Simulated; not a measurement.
# SiC (singlet): the correlation ladder at distance Si1–C2 = 5.643 Å, cc-pVDZ

How much of the correlation energy of SiC (singlet) does each wave-function method recover here?

The runs use an electronic-structure code, Gaussian basis; cc-pVDZ, core rule «outside noble gas», up to 6 orbitals frozen.

The runs, in order: UHF; CCSD(T) on UHF; CISD; CCSDT(Q) on RHF; CCSDT(Q) on UHF; CCSDTQ on RHF; CASSCF and MRCISD+Q, 2 electrons in 2 orbitals; CASSCF and NEVPT2, 2 electrons in 2 orbitals; CASSCF and MRCISD+Q, 8 electrons in 8 orbitals; CASSCF and NEVPT2, 8 electrons in 8 orbitals.

31 further runs of the same task are left out: 4 for a known fault of the program, 1 for a mislabelled method, 17 that didn't finish, 9 set aside as unsound or not needed.

## 1. What is computed

The geometry derives from a PBE0/def2-TZVP stationary point (not a proven minimum). One bond is set to the value named and the two fragments are kept rigid.

2 atoms, charge 0, spin multiplicity 1.

Atoms are counted from 1 here; the program's logs count them from 0.

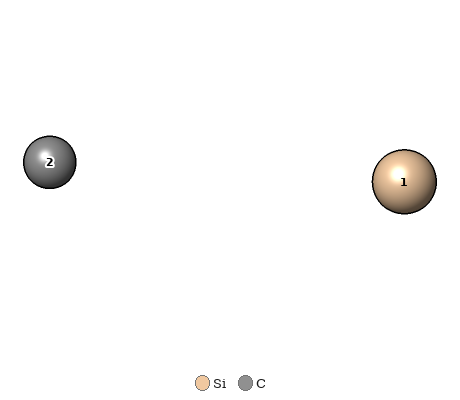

The structure; silicon light orange, carbon grey; atoms are numbered from 1 in the order of the file.

Coordinates:

```
Si    0.0000    0.0000    0.0000
C     0.0000    0.0000    5.6430
```

In the tables R marks a restricted determinant and U an unrestricted one; 'pair' is the active space of 2 electrons in 2 orbitals; 'valence' is the active space of 8 electrons in 8 orbitals; energies count from the table's Hartree-Fock row.

## 2. UHF

File in.yaml:

```yaml
crystal:
  periodic: [false, false, false]
  atoms:
    - {symbol: Si, position_ang: [0.000000, 0.000000, 0.000000]}
    - {symbol: C, position_ang: [0.000000, 0.000000, 5.643000]}
basis:
  gaussian: {orbitals: cc-pVDZ}
magnetization: {spin_polarized: true, initial_magnetization: 0}
hamiltonian: {xc: hf}
output: {orbitals: {seedname: orbitals}}
```

Launch:

```console
$ dft run in.yaml --threads 1 --pin off --events-out ev --progress --plain --max-ram 2393MiB
```

Log, shortened:

```text
Functional definition: HF
  name "HF"
  cite "Fock, Z. Phys. 61, 126 (1930) doi:10.1007/BF01340294"
  parent pbe
[...]
318 factors; integrals over basis functions are off by at most 1.9e-4 eV
[...]
mean field -8885.51769130 eV, -326.5367523350 hartree, gradient 2.2e-6 eV, S^2 2.017254; 19 other end points of the search recorded, 0 dependent functions left out
reference -8885.51769130 eV, -326.5367523350 hartree; 10, 10 occupied and 22, 22 virtual orbitals, 318 factors
Total energy: -8885.51769130 eV, -326.5367523350 hartree
```

It took 3.2 s on 1 thread of Arm Neoverse V2, shared host.

From the report: ⟨S²⟩ of the determinant 2.017 (pure singlet: 0.00). The determinant is far from a pure spin state, so its energy mixes those of several spin states (harmless only where they are near-degenerate, as at dissociation).

The unrestricted solution breaks the spin symmetry, so the restricted determinant is unstable here.

## 3. CCSD(T) on UHF

in.yaml: that of step 2 with these lines changed.

```diff
@@ -8,3 +8,3 @@
 magnetization: {spin_polarized: true, initial_magnetization: 0}
-hamiltonian: {xc: hf}
-output: {orbitals: {seedname: orbitals}}
+correlation: {method: ccsd_t, electrons: outside_noble_gas}
+output: {forces: true}
```

The command is unchanged.

Log, shortened:

```text
Functional definition: HF
  name "HF"
  cite "Fock, Z. Phys. 61, 126 (1930) doi:10.1007/BF01340294"
  parent pbe
[...]
318 factors; integrals over basis functions are off by at most 1.9e-4 eV
[...]
mean field -8885.51769130 eV, -326.5367523350 hartree, gradient 2.5e-6 eV, S^2 2.017254; 47 other end points of the search recorded, 0 dependent functions left out
determinant -8885.51769130 eV, -326.5367523350 hartree, with singles and doubles -8889.24388354 eV, -326.6736873741 hartree
determinant -8885.51767832 eV, -326.5367518579 hartree, with singles and doubles -8889.24358173 eV, -326.6736762829 hartree
determinant -8885.51413427 eV, -326.5366216168 hartree, with singles and doubles -8889.24077202 eV, -326.6735730279 hartree
determinant -8885.51263508 eV, -326.5365665223 hartree, with singles and doubles -8889.23943526 eV, -326.6735239030 hartree
[...]
determinant -8881.34653111 eV, -326.3834650254 hartree, with singles and doubles -8886.42387397 eV, -326.5700539340 hartree
6 core orbitals not correlated: weight in the atoms' cores, before any rotation towards them, 1.000 or more for the frozen orbitals, at most 0.000 for the correlated occupied ones
reference -8885.51769130 eV, -326.5367523350 hartree; 4, 4 occupied and 22, 22 virtual orbitals, 318 factors
second order -2.63241976 eV of doubles, -0.00000000 eV of singles
cycle   1  -3.72645373 eV  change    2.6e-6 eV  update   3.1e-6
[...]
cycle   4  -3.72645116 eV  change    1.1e-9 eV  update  7.8e-10
perturbative correction -0.05242870 eV, -0.0019267193 hartree
[...]
Total energy: -8889.29657116 eV, -326.6756236086 hartree
Atom 0 at     0.000000     0.000000     0.000000 Å, force     0.000000     0.000000     0.004942 eV/Å
Atom 1 at     0.000000     0.000000     5.643000 Å, force    -0.000000     0.000000    -0.004942 eV/Å
Dipole moment:    -0.000000    -0.000000    -0.005785 e Å
```

Wall time 11 s (1 thread of Arm Neoverse V2, shared host).

From the report: ⟨S²⟩ of the determinant 2.017 (pure singlet: 0.00); correlation -3.7789 eV; T1 0.008; largest double amplitude 0.12. The determinant is far from a pure spin state, so its energy mixes those of several spin states (harmless only where they are near-degenerate, as at dissociation).

## 4. CISD

File in.yaml:

```yaml
crystal:
  periodic: [false, false, false]
  atoms:
    - {symbol: Si, position_ang: [0.000000, 0.000000, 0.000000]}
    - {symbol: C, position_ang: [0.000000, 0.000000, 5.643000]}
basis:
  gaussian: {orbitals: cc-pVDZ}
correlation: {active_space: {ras: {orbitals: [4, 0, 22], electrons: 8, max_holes: 2, max_particles: 2}, fixed_orbitals: true}}
```

The command is unchanged.

Log, shortened:

```text
Functional definition: HF
  name "HF"
  cite "Fock, Z. Phys. 61, 126 (1930) doi:10.1007/BF01340294"
  parent pbe
[...]
318 factors; integrals over basis functions are off by at most 1.9e-4 eV
[...]
mean field -8881.34692566 eV, -326.3834795247 hartree, gradient 1.8e-6 eV, S^2 0.000000; 20 other end points of the search recorded, 0 dependent functions left out
reference -8881.34692566 eV, -326.3834795247 hartree; 10, 10 occupied and 22, 22 virtual orbitals, 318 factors
state -8885.70186152 eV, -326.5435204657 hartree
Total energy: -8885.70186152 eV, -326.5435204657 hartree
```

Wall time 1.1 s (1 thread of Arm Neoverse V2, shared host).

From the report: 2,923 determinants.

## 5. CCSDT(Q) on RHF

File in.yaml:

```yaml
crystal:
  periodic: [false, false, false]
  atoms:
    - {symbol: Si, position_ang: [0.000000, 0.000000, 0.000000]}
    - {symbol: C, position_ang: [0.000000, 0.000000, 5.643000]}
basis:
  gaussian: {orbitals: cc-pVDZ}
magnetization: {spin_polarized: false}
correlation: {method: ccsdt_q, electrons: outside_noble_gas}
```

Same command.

Log:

```text
Functional definition: HF
  name "HF"
  cite "Fock, Z. Phys. 61, 126 (1930) doi:10.1007/BF01340294"
  parent pbe
  exchange = exact_x
  correlation = 0
530 factors; integrals over basis functions are off by at most 1.4e-7 eV
mean field evaluation 1: about -8854.7598 eV, gradient 3.7e1 eV
mean field evaluation 2: about -8854.7598 eV, gradient 3.7e1 eV
mean field evaluation 4: about -8847.4222 eV, gradient 4.1e1 eV
mean field evaluation 8: about -8879.9804 eV, gradient 1.0e1 eV
mean field evaluation 16: about -8854.7606 eV, gradient 3.7e1 eV
mean field evaluation 32: about -8881.3465 eV, gradient 1.1e-4 eV
mean field evaluation 64: about -8881.3294 eV, gradient 2.1e-1 eV
mean field evaluation 96: about -8881.3222 eV, gradient 1.5e-1 eV
mean field evaluation 128: about -8881.3467 eV, gradient 6.1e-2 eV
mean field evaluation 160: about -8881.3269 eV, gradient 2.2e-1 eV
mean field evaluation 192: about -8881.3275 eV, gradient 2.0e-1 eV
mean field evaluation 224: about -8881.3278 eV, gradient 1.9e-4 eV
mean field evaluation 256: about -8881.2556 eV, gradient 3.8e0 eV
mean field evaluation 288: about -8881.3278 eV, gradient 4.0e-3 eV
mean field evaluation 320: about -8881.3200 eV, gradient 5.4e-1 eV
mean field evaluation 352: about -8881.3465 eV, gradient 6.2e-2 eV
mean field evaluation 384: about -8865.3400 eV, gradient 6.7e-1 eV
mean field evaluation 416: about -8865.3170 eV, gradient 1.7e-2 eV
mean field evaluation 448: about -8861.1280 eV, gradient 2.5e-2 eV
mean field evaluation 480: about -8860.9405 eV, gradient 5.9e-4 eV
mean field evaluation 512: about -8860.9671 eV, gradient 1.9e-1 eV
mean field evaluation 544: about -8881.3465 eV, gradient 7.4e-2 eV
mean field evaluation 576: about -8881.3214 eV, gradient 3.1e-2 eV
mean field evaluation 608: about -8881.3490 eV, gradient 7.2e-2 eV
mean field evaluation 640: about -8881.3047 eV, gradient 3.2e-2 eV
mean field -8881.34693325 eV, -326.3834798037 hartree, gradient 1.7e-6 eV, S^2 0.000000; 21 other end points of the search recorded, 0 dependent functions left out; unrestricted orbitals would lower it
determinant -8881.34693325 eV, -326.3834798037 hartree, with singles and doubles -8886.42996113 eV, -326.5702776329 hartree
determinant -8881.34653594 eV, -326.3834652030 hartree, with singles and doubles -8886.42336888 eV, -326.5700353722 hartree
determinant -8881.32776849 eV, -326.3827755117 hartree, with singles and doubles -8886.40708459 eV, -326.5694369355 hartree
determinant -8881.32094460 eV, -326.3825247386 hartree, with singles and doubles -8886.40340322 eV, -326.5693016479 hartree
determinant -8881.30435134 eV, -326.3819149473 hartree, with singles and doubles -8886.39592865 eV, -326.5690269622 hartree
determinant -8881.34693325 eV, -326.3834798037 hartree, with singles and doubles -8886.45966783 eV, -326.5713693340 hartree
determinant -8881.34653594 eV, -326.3834652030 hartree, with singles and doubles -8886.45961243 eV, -326.5713672980 hartree
determinant -8881.32776849 eV, -326.3827755117 hartree, with singles and doubles -8886.45132500 eV, -326.5710627408 hartree
determinant -8881.32094460 eV, -326.3825247386 hartree, with singles and doubles -8886.44842615 eV, -326.5709562101 hartree
determinant -8881.30435134 eV, -326.3819149473 hartree, with singles and doubles -8886.44202250 eV, -326.5707208803 hartree
unrestricted determinant -8884.51100776 eV, -326.4997573972 hartree, S^2 2.0432
6 core orbitals not correlated: weight in the atoms' cores, before any rotation towards them, 1.000 or more for the frozen orbitals, at most 0.000 for the correlated occupied ones
[... 1 line left out ...]
second order -3.28015983 eV of doubles, -0.00000000 eV of singles
[... 339 lines left out ...]
the amplitudes didn't converge, or were refused; trying again from the screening CCSD amplitudes
[... 327 lines left out ...]
Error: not converged in 300 cycles: update norm 4.882e-4, energy change -6.137e-6 eV, smallest ratio of the change in the update to the step in singles and doubles: 8.4e-3
```

It took 23 s on 1 thread of Arm Neoverse V2, shared host.

The run did not converge; it gives no energy for the table.

## 6. CCSDT(Q) on UHF

in.yaml: that of step 5 with these lines changed.

```diff
@@ -7,3 +7,3 @@
   gaussian: {orbitals: cc-pVDZ}
-magnetization: {spin_polarized: false}
+magnetization: {spin_polarized: true, initial_magnetization: 0}
 correlation: {method: ccsdt_q, electrons: outside_noble_gas}
```

The command is unchanged.

Log, shortened:

```text
Functional definition: HF
  name "HF"
  cite "Fock, Z. Phys. 61, 126 (1930) doi:10.1007/BF01340294"
  parent pbe
[...]
530 factors; integrals over basis functions are off by at most 1.4e-7 eV
[...]
mean field -8885.51770231 eV, -326.5367527396 hartree, gradient 1.2e-10 eV, S^2 2.017255; 48 other end points of the search recorded, 0 dependent functions left out
determinant -8885.51770231 eV, -326.5367527396 hartree, with singles and doubles -8889.24391307 eV, -326.6736884594 hartree
determinant -8885.51768868 eV, -326.5367522386 hartree, with singles and doubles -8889.24361001 eV, -326.6736773220 hartree
determinant -8885.51414579 eV, -326.5366220398 hartree, with singles and doubles -8889.24080104 eV, -326.6735740942 hartree
determinant -8885.51264660 eV, -326.5365669457 hartree, with singles and doubles -8889.23946414 eV, -326.6735249643 hartree
[...]
determinant -8885.51414579 eV, -326.5366220398 hartree, with singles and doubles -8889.24115910 eV, -326.6735872529 hartree
determinant -8885.51264660 eV, -326.5365669457 hartree, with singles and doubles -8889.23983591 eV, -326.6735386267 hartree
determinant -8885.50837300 eV, -326.5364098939 hartree, with singles and doubles -8889.23571895 eV, -326.6733873309 hartree
6 core orbitals not correlated: weight in the atoms' cores, before any rotation towards them, 1.000 or more for the frozen orbitals, at most 0.000 for the correlated occupied ones
reference -8885.51770231 eV, -326.5367527396 hartree; 4, 4 occupied and 22, 22 virtual orbitals, 530 factors
second order -2.63243663 eV of doubles, -0.00000000 eV of singles
cycle   1  -3.36508554 eV  change   -7.3e-1 eV  update   7.4e-2
[...]
cycle  23  -3.79823112 eV  change    3.3e-8 eV  update   8.1e-7
perturbative correction -0.00156706 eV, -0.0000575885 hartree
Total energy: -8889.31750049 eV, -326.6763927474 hartree
```

It took 31 s on 1 thread of Arm Neoverse V2, shared host.

From the report: ⟨S²⟩ of the determinant 2.017 (pure singlet: 0.00); correlation -3.7998 eV; T1 0.008; largest double amplitude 0.13. The determinant is far from a pure spin state, so its energy mixes those of several spin states (harmless only where they are near-degenerate, as at dissociation).

(Part 1 of 2 ends here.)
